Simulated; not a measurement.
# Optical response of ZnS

ZnS in the cubic space group F4̄3m, with a = 5.404 Å. The program computed the response with PBE, from independent transitions between the bands, on a mesh of 16 × 16 × 16 k-points, with Gaussian lines of 0.25 eV full width.

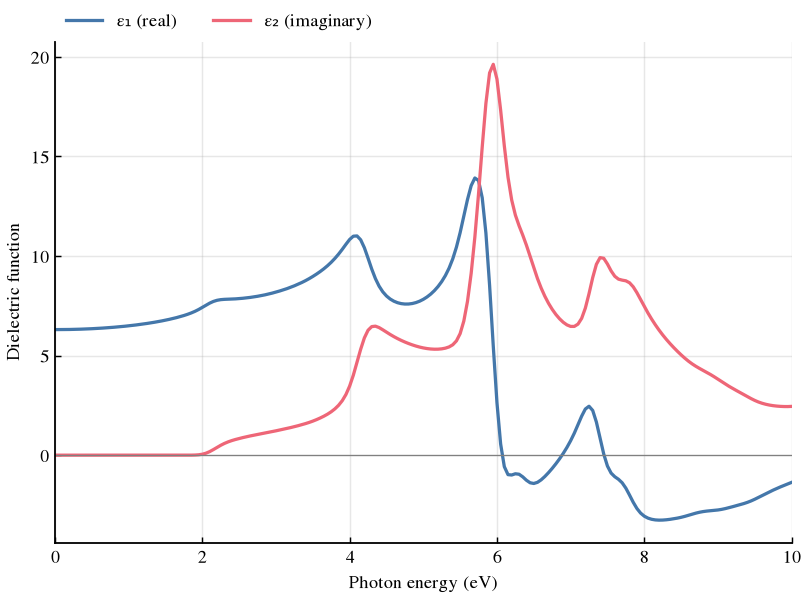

## Questions

1. What refractive index does the plot give for light well below the gap?
2. At which photon energy is ε₂ largest?

## Answers

1. √6.31 = 2.51.
2. At 6.0 eV.

Excitons are missing, so measured absorption is stronger near its onset. Local fields are left out too. PBE as a rule gives too small a gap, so direct absorption probably starts at a higher energy in the real crystal.

Run time: 9.3 s on 4 threads of Arm Neoverse V2, shared host (SCF and optical response, PBE, ZnS, 2 atoms, k-mesh 7×7×7, cutoff 420 eV, dense mesh 16×16×16).
